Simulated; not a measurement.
# Phonon-limited resistivity of Fe (Im-3m), part 2 of 5

Question: is the lattice of Fe (Im-3m) stable, and if so, what are its coupling constant and resistivity?

DFT PBE, scalar-relativistic, plane waves, PAW.

So far: Set-up; Relaxation.

## (2) Relaxation (continued)

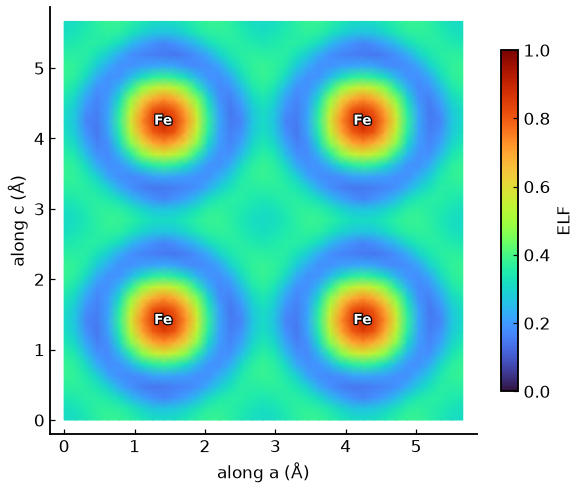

ELF in the ac plane of the conventional cell at fractional y = 0.000, with atoms of Fe within 0.2 Å of it. It is the smooth field of the valence electrons, not physical close to the nuclei. The map starts off the cell's origin, so that atoms lie inside it.

The largest force is now zero by symmetry and the largest stress component 0.045 GPa, small enough for phonons.

## (3) Phonons by linear response: q 2×2×2, k 8×8×8

Couplings are defined for a stable lattice alone, so phonons come first.

input.yaml reads:

```yaml
crystal:
  lattice:
    - [-1.4157488348, 1.4157488348, 1.4157488348]
    - [1.4157488348, -1.4157488348, 1.4157488348]
    - [1.4157488348, 1.4157488348, -1.4157488348]
  atoms:
    - { symbol: Fe, position: [0.0, 0.0, 0.0], spin: 2.44 }
kpoints:
  mp_grid: { grid: [8, 8, 8] }
hamiltonian:
  xc: pbe
scf:
  occupations: { method: gaussian, width: 0.15 }
output:
  eigenvalues: true
  populations: true
magnetization:
  spin_polarized: true
phonons:
  method: dfpt
  qmesh: [2, 2, 2]
  temperatures: { t_max: 1000, t_step: 50 }
  qpath:
    path:
      - [[0.0, 0.0, 0.0], [0.5, -0.5, 0.5], [0.0, 0.0, 0.5], [0.0, 0.0, 0.0], [0.25, 0.25, 0.25], [0.5, -0.5, 0.5]]
      - [[0.25, 0.25, 0.25], [0.0, 0.0, 0.5]]
    npoints: 10
```

Started as:

```console
$ dft run input.yaml --threads 4 --pin off --max-ram 10240MiB --backend cpu --events-out ev --progress --plain --runs-dir out
```

Numbers of over 12 decimals in the logs are rounded to 6 here.

The log of the run:

```text
[...]
Crystal: 1 atoms, lattice volume = 11.351 Å³
Basis set: ecut = 420 eV, 225 PW (Γ), exchange–correlation on 36×36×36 points (8 copies of the dense FFT grid, shifted against one another)
Bands: 14, of which v1, the nominal top of the filled ones, is band 8 counted from 1 (7 counted from 0)
Symmetry: 48 space group operations
[...]
k-points: 29 of 512
[...]
Starting moments: Σ|m| = 2.44 μB on 1 of 1 site
[...]
SCF 1 converged in 11 iterations: F = -4480.475272 eV  dr2 = 1.70e-9
[...]
a single point of the input's cell can leave the moments in the input for a lower state (scf.lower_state_search): this run first made a single point of its cell. This run's own SCFs start from the density of the state that the single point found, with the moments in the input. The single point stayed on the moments in the input.
[...]
Stability of the state it starts from, as read at its close in the collinear treatment: not read negative (Ritz values of 1 − χ₀K, real part plus size of imaginary part, from 0.33 to 0.43, by its mixing steps under the symmetry group of the SCF that read it); its run was given moments
[...]
SCF iter   5: F=-4480.475272 eV  HF=-4480.475272 eV  |F-HF|=0.00e0  |Δ(HF+E_count)|=  2.73e-12  Δρ=1.04e-7 (↑5.24e-8 ↓1.04e-7)  dr2=1.75e-12  dr2_m=1.39e-13  M=2.065 μB ∫|m|=2.191 μB  ethr=1.00e-12  ⟨swp⟩=3.3  Hψ=2822  notcnv=0
SCF 2 converged in 5 iterations: F = -4480.475272 eV  dr2 = 1.75e-12
NSCF: frozen V_eff on 29 k-points
[...]
DFPT response loops at q = (0, 0, 0) (fractional): preconditioner auto → Kerker (q_TF=auto, 2.889 Å⁻¹) (partly filled bands, converged f_vac=0.000); β = 1.00, the filter's whole step (`scf.mixing.beta` (0.30) is not read by the response loops under this deck's `scf.mixing.preconditioner`; to damp them name `kerker` or `kerker_dos`, under which they read `scf.mixing.beta`, and type it under 1.00, their step now; both keys bind the ground state too); Broyden in place of MSR1
[...]
SCF converged after 5 iterations
Magnetization: 2.0653 μB (9.0327 up, 6.9673 down)
Absolute magnetization: 2.1912 μB (∫|ρ↑−ρ↓|, with the PAW one-centre terms)
[...]
Per-site moments (μB) at R_I (Å): [(2.119028, 1.011511)]
Free energy (F): -4480.475272 eV
[...]
Internal energy: -4480.458490 eV  (E = F + TS)
E sigma→0 (E₀):  -4480.466881 eV
Entropy (-TS):   -0.016781 eV (-16.781 meV/atom)
Fermi energy:    18.570837 eV
[...]
--- Band table (eV; the first three rows and the last of 58) ---
  k-point 0 ↑: bands = [... 4 lower, 10.0360, 16.3129, 16.3129, 16.3129, 17.5046, 17.5046, 42.9380, 42.9380, ... 2 higher]
  k-point 1 ↑: bands = [... 4 lower, 10.6746, 16.1412, 16.2790, 16.6559, 17.3654, 17.5201, 39.8403, 42.0015, ... 2 higher]
  k-point 2 ↑: bands = [... 4 lower, 12.3131, 15.7431, 16.1443, 17.3533, 17.5512, 17.5751, 34.2776, 39.4554, ... 2 higher]
  k-point 28 ↓: bands = [... 4 lower, 15.4671, 15.4671, 20.8120, 20.8120, 20.8120, 28.6278, 28.6278, 28.6278, ... 2 higher]
--- Phonons (Γ-DFPT): 1 representative perturbation + reference (Σ response iterations 3) ---
  ASR residual: 7.573e-5 → 0.000e0 eV/Å²; symmetrization residual: 6.366e-12 eV/Å²
  ASR residual per site (eV/Å²): 7.57e-5
  Γ frequencies (cm⁻¹): 0.00 0.00 0.00
--- Phonons (arbitrary-q DFPT): 3 irreducible q on the 2×2×2 mesh ---
  q = [0.0000, 0.0000, 0.0000] (star 1, of the zone-centre solve; hermiticity 2.00e-9, symmetrization 8.41e-8): -0.00 -0.00 -0.00
  q = [0.0000, 0.0000, -0.5000] (star 6, 2 solved perturbations in 245 linear systems a pass and spin channel, the states on 150 of 512 k-point pairs; hermiticity 5.23e-14, symmetrization 1.17e-13): 183.44 200.80 305.46
  q = [-0.5000, -0.5000, -0.5000] (star 1, 1 solved perturbation on 59 of 512 k-point pairs; hermiticity 2.75e-14, symmetrization 9.51e-13): 265.80 265.80 265.80
  sum rule: each row above includes the acoustic sum rule's correction from the zone centre's row sums; it moved no ω² by more than (0.61 cm⁻¹)²
  mesh force constants: q→R imaginary residual 0.00e0; ASR residual 7.573e-5 → 0.000e0 eV/Å²; symmetrization residual 8.882e-15 eV/Å²
  interpolated dispersion: 62 rows × 3 modes
  density of states and harmonic sums: on the 30×30×30 q-mesh, interpolated from the force constants of a 2×2×2 supercell (no non-analytic term)
  largest difference from the sums on the solved wave vectors: F 5.67e-2 eV, S 8.90e-5 and C_V 3.23e-5 eV/K
  zero-point energy: 0.040747 eV/cell   skipped modes (ω ≤ 0): 3   left out of the sums: 3.70e-5 of the cell's modes: C_V's classical limit lies that fraction below 3 k_B per atom; for a crystal, a wire or a layer, F and S can be off by more, and a phonons.interpolated_qmesh denser along its periods is the remedy for the sampling
--- Löwdin populations: 1 site ---
  site symbol       q [e]    m [muB]
     0     Fe     15.7827     2.1350
  spilling = 0.013580 (of n_electrons = 16.000000)
```

It took 5 s on 4 threads of Arm Neoverse V1, shared host; peak memory 0.46 GiB.

In the SCF lines HF is the Harris–Foulkes energy and dr2 the Hartree energy of the density residual, in eV; the loop may stop once dr2 is under the threshold and the program's other checks hold. Hψ counts applications of the Hamiltonian.

This step gave:

* magnetization: 2.065 μB
* absolute magnetization: 2.191 μB
* site moments: 2.119 μB
* zero point energy: 0.04075 eV/cell
* share of imaginary modes in the plain interpolation between solved wavevectors: 0
* highest frequency, solved or plainly interpolated: 305.5 cm⁻¹
* Debye temperature (second moment): 418 K

Solved on the 2×2×2 mesh alone; all other wavevectors are interpolated. The phonon branches at the labelled points (cm⁻¹):

```csv
point,branch 1,branch 2,branch 3
Γ,0,0,0
H,266,266,266
N,183,201,306
Γ,0,0,0
P,257,257,257
H,266,266,266
jump to P,257,257,257
N,183,201,306
```

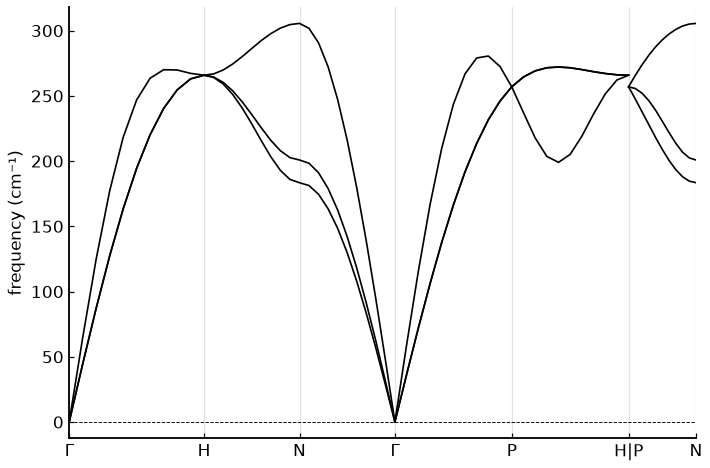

Phonon branches along the path.

Lowest modes at the softest wavevector of the mesh. Modes at q = (0.000, 0.000, 0.500):

```csv
mode,frequency (cm⁻¹)
1,183.4
2,200.8
3,305.5
```

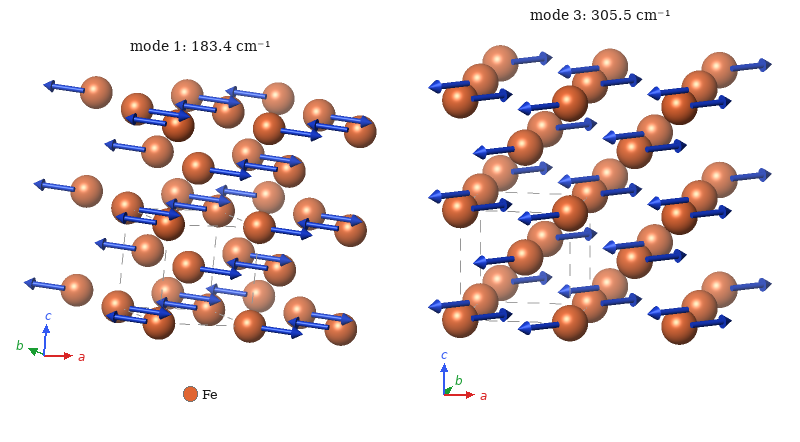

Displacement patterns of modes 1 and 3 at q = (0.000, 0.000, 0.500); arrows are exaggerated. 2×2×2 conventional cells are drawn. Some periodic images of atoms are drawn too.

Among the solved wavevectors the lowest mode, translations apart, is 183 cm⁻¹, so these are real on this k mesh.

## (4) Electron–phonon run: q 2×2×2, k 8×8×8, scattering 12×12×12

The cheapest meshes give a first estimate and the cost of a run.

input.yaml: that of step 3 with these lines changed.

```diff
@@ -27 +27,5 @@
     npoints: 10
+  electrical_resistivity:
+    mesh: [12, 12, 12]
+    temperatures: [20.0, 50.0, 80.0, 100.0, 150.0, 200.0, 273.0, 300.0, 400.0, 500.0, 600.0, 800.0]
+  electron_occupations: "off"
```

The log of the run:

```text
[...]
Crystal: 1 atoms, lattice volume = 11.351 Å³
Basis set: ecut = 420 eV, 225 PW (Γ), exchange–correlation on 36×36×36 points (8 copies of the dense FFT grid, shifted against one another)
Bands: 14, of which v1, the nominal top of the filled ones, is band 8 counted from 1 (7 counted from 0)
Symmetry: 48 space group operations
[...]
k-points: 29 of 512
[...]
Starting moments: Σ|m| = 2.44 μB on 1 of 1 site
[...]
SCF 1 converged in 11 iterations: F = -4480.475272 eV  dr2 = 1.70e-9
[...]
SCF iter   5: F=-4480.475272 eV  HF=-4480.475272 eV  |F-HF|=0.00e0  |Δ(HF+E_count)|=  2.73e-12  Δρ=1.04e-7 (↑5.24e-8 ↓1.04e-7)  dr2=1.75e-12  dr2_m=1.39e-13  M=2.065 μB ∫|m|=2.191 μB  ethr=1.00e-12  ⟨swp⟩=3.3  Hψ=2822  notcnv=0
SCF 2 converged in 5 iterations: F = -4480.475272 eV  dr2 = 1.75e-12
[...]
SCF iter   5: F=-4480.475272 eV  HF=-4480.475272 eV  |F-HF|=9.09e-13  |Δ(HF+E_count)|=  2.73e-12  Δρ=1.03e-7 (↑5.15e-8 ↓1.03e-7)  dr2=1.73e-12  dr2_m=1.37e-13  M=2.065 μB ∫|m|=2.191 μB  ethr=1.00e-12  ⟨swp⟩=1.2  Hψ=1873  notcnv=0
SCF 3 converged in 5 iterations: F = -4480.475272 eV  dr2 = 1.73e-12
[...]
SCF converged after 5 iterations
Magnetization: 2.0653 μB (9.0327 up, 6.9673 down)
Absolute magnetization: 2.1912 μB (∫|ρ↑−ρ↓|, with the PAW one-centre terms)
[...]
Per-site moments (μB) at R_I (Å): [(2.119028, 1.011511)]
Free energy (F): -4480.475272 eV
[...]
Internal energy: -4480.458490 eV  (E = F + TS)
E sigma→0 (E₀):  -4480.466881 eV
Entropy (-TS):   -0.016781 eV (-16.781 meV/atom)
Fermi energy:    18.570837 eV
[...]
--- Band table (eV; the first three rows and the last of 58) ---
  k-point 0 ↑: bands = [... 4 lower, 10.0360, 16.3129, 16.3129, 16.3129, 17.5046, 17.5046, 42.9380, 42.9380, ... 2 higher]
  k-point 1 ↑: bands = [... 4 lower, 10.6746, 16.1412, 16.2790, 16.6559, 17.3654, 17.5201, 39.8403, 42.0015, ... 2 higher]
  k-point 2 ↑: bands = [... 4 lower, 12.3131, 15.7431, 16.1443, 17.3533, 17.5512, 17.5751, 34.2776, 39.4554, ... 2 higher]
  k-point 28 ↓: bands = [... 4 lower, 15.4671, 15.4671, 20.8120, 20.8120, 20.8120, 28.6278, 28.6278, 28.6278, ... 2 higher]
[...]
ASR residual: 7.548e-5 → 0.000e0 eV/Å²; symmetrization residual: 6.366e-12 eV/Å²
  ASR residual per site (eV/Å²): 7.55e-5
  Γ frequencies (cm⁻¹): 0.00 0.00 0.00
--- Phonons (arbitrary-q DFPT): 3 irreducible q on the 2×2×2 mesh ---
[...]
interpolated dispersion: 62 rows × 3 modes
[...]
--- Electrical resistivity: potentials and phonons of a 2×2×2 supercell ---
  scattering by harmonic phonons alone, with no dipole-dipole term; scattering by other electrons, impurities, surfaces and spin disorder is left out, and so is spin–orbit coupling
  the resistivity is that of a variational response, whose dependence on the energy is improved iteratively
  at the Fermi level of each mesh (of a tensor a third of its trace):
           mesh   spin    states/(eV spin)  plasma energy (eV)         λ      λ_tr    ħω_log (meV)
       12×12×12     up              0.6756              5.4345    0.2425    0.2637          23.164
       12×12×12   down              0.2452              3.6903    0.2217    0.2524          26.621
          6×6×6     up              0.5516              4.9031    0.2268    0.2489          25.826
          6×6×6   down              0.2163              2.8190    0.2013    0.2113          27.010
          3×3×3     up              0.5812              5.1676    0.3349    0.5685          27.618
          3×3×3   down              0.3233              3.3528    0.3151    0.4270          25.758
  resistivity on the deck's mesh, µΩ·cm:
     T (K)       trace/3  mesh converged            xx            yy            zz    lowest order   relaxation time
     20.00     3.8731e-4              no     3.8731e-4     3.8731e-4     3.8731e-4       2.0128e-3         7.6036e-4
     50.00     6.4363e-2              no     6.4363e-2     6.4363e-2     6.4363e-2       1.3038e-1         7.3177e-2
     80.00     4.3317e-1              no     4.3317e-1     4.3317e-1     4.3317e-1       6.5202e-1         4.5051e-1
    100.00     8.6261e-1              no     8.6261e-1     8.6261e-1     8.6261e-1        1.1519e0         8.6704e-1
    150.00      2.2059e0              no      2.2059e0      2.2059e0      2.2059e0        2.5537e0          2.1212e0
    200.00      3.5811e0              no      3.5811e0      3.5811e0      3.5811e0        3.9668e0          3.3956e0
    273.00      5.4918e0              no      5.4918e0      5.4918e0      5.4918e0        5.9713e0          5.1765e0
    300.00      6.1766e0              no      6.1766e0      6.1766e0      6.1766e0        6.6981e0          5.8172e0
    400.00      8.6486e0              no      8.6486e0      8.6486e0      8.6486e0        9.3438e0          8.1364e0
    500.00      1.1044e1              no      1.1044e1      1.1044e1      1.1044e1        1.1937e1          1.0391e1
    600.00      1.3370e1              no      1.3370e1      1.3370e1      1.3370e1        1.4491e1          1.2591e1
    800.00      1.7804e1              no      1.7804e1      1.7804e1      1.7804e1        1.9512e1          1.6796e1
  mean free path at 20 K (of a tensor a third of its trace): 406302 nm by what each carries, 149026 by the Fermi surface alone
[...]
Hall coefficient in a weak field at 80 K (a third of the trace): 1.348e-11 m³/C (as a tensor it moves by 47.5 % between the two finest meshes); by each state's relaxation time: (none: it, or that of a finer mesh, parts from a neighbouring mesh's by over half of the finer one's); by a constant relaxation time: 4.901e-11 m³/C
[...]
the resistivity times a path that all electrons share, by the Fermi surface of the deck's mesh alone (a third of the trace): 5.772e-16 Ω·m²
  not converged in the mesh (λ; λ_tr; the resistivity at 20 K by 38.01 %; the resistivity at 50 K by 11.42 %; the resistivity at 80 K by 14.64 %; the resistivity at 100 K by 15.89 %; the resistivity at 150 K by 17.94 %; the resistivity at 200 K by 18.20 %; the resistivity at 273 K by 16.99 %; the resistivity at 300 K by 16.39 %; the resistivity at 400 K by 14.31 %; the resistivity at 500 K by 12.97 %; the resistivity [...]
  vibrations of 8 cells: unjudged by the run; compare a larger repeat
  the changes of the potential over all sites missed a rigid shift's by 0.00 % (the site terms' by 0.01 %)
  between the force constants' wavevectors the phonons are obtained by Fourier interpolation alone: phonons.electron_occupations is off
--- Löwdin populations: 1 site ---
  site symbol       q [e]    m [muB]
     0     Fe     15.7827     2.1350
  spilling = 0.013580 (of n_electrons = 16.000000)
```

Run time: 45 s. Hardware: 4 threads; peak memory 0.67 GiB; 2.6 min of CPU time.

Numbers from this step:

```yaml
resistivity_at_300_k: 6.177 μΩ cm
resistivity_times_mean_free_path: 5.772, 5.772, 5.772 × 10⁻¹⁶ Ω m² (xx, yy, zz)
coupling_lambda_by_branch: 0.0984, 0.0799, 0.0587 (branches by rank of frequency)
coupling_constant_lambda_spin_up: 0.2425
coupling_constant_lambda_spin_down: 0.2217
log_mean_phonon_energy_omega_log_spin_up: 23.16 meV
log_mean_phonon_energy_omega_log_spin_down: 26.62 meV
density_of_states_at_the_fermi_level_spin_up: 0.6756 states/eV a spin and cell
density_of_states_at_the_fermi_level_spin_down: 0.2452 states/eV a spin and cell
transport_coupling_constant_lambda_tr_spin_up: 0.2637, 0.2637, 0.2637 (xx, yy, zz)
transport_coupling_constant_lambda_tr_spin_down: 0.2524, 0.2524, 0.2524 (xx, yy, zz)
drude_plasma_energy_spin_up: 5.434, 5.434, 5.434 eV (xx, yy, zz)
drude_plasma_energy_spin_down: 3.69, 3.69, 3.69 eV (xx, yy, zz)
```

Resistivity, by row:

```csv
T (K),ρ_xx (μΩ cm),ρ_yy,ρ_zz,"ρ by Ziman's lowest order, mean","ρ by relaxation times, mean",within 2 % of the coarser mesh
20,3.87e-4,3.87e-4,3.87e-4,0.002013,7.60e-4,no
50,0.06436,0.06436,0.06436,0.1304,0.07318,no
80,0.4332,0.4332,0.4332,0.652,0.4505,no
100,0.8626,0.8626,0.8626,1.152,0.867,no
150,2.206,2.206,2.206,2.554,2.121,no
200,3.581,3.581,3.581,3.967,3.396,no
273,5.492,5.492,5.492,5.971,5.177,no
300,6.177,6.177,6.177,6.698,5.817,no
400,8.649,8.649,8.649,9.344,8.136,no
500,11.04,11.04,11.04,11.94,10.39,no
600,13.37,13.37,13.37,14.49,12.59,no
800,17.8,17.8,17.8,19.51,16.8,no
```

By its own test the run is not converged in the mesh. λ = 0.237 and 6.18 μΩ cm at 300 K. The run's own test puts 16 % between its two finest meshes on the component of the resistivity at 300 K that moves most, so it is not converged. By the run's own test λ of one spin channel moves by 9 % between its two finest scattering meshes.

(Part 2 of 5 ends here.)

[Logs are printed without paths, hosts, clocks, repeated set-up lines and the standing remarks that a program may print on its own settings, such as how far it seeks lower states.]

[Hosts, paths, dates, database ids (printed as entryN), source tags and the programs' standing remarks are cut or masked in the printed files.]
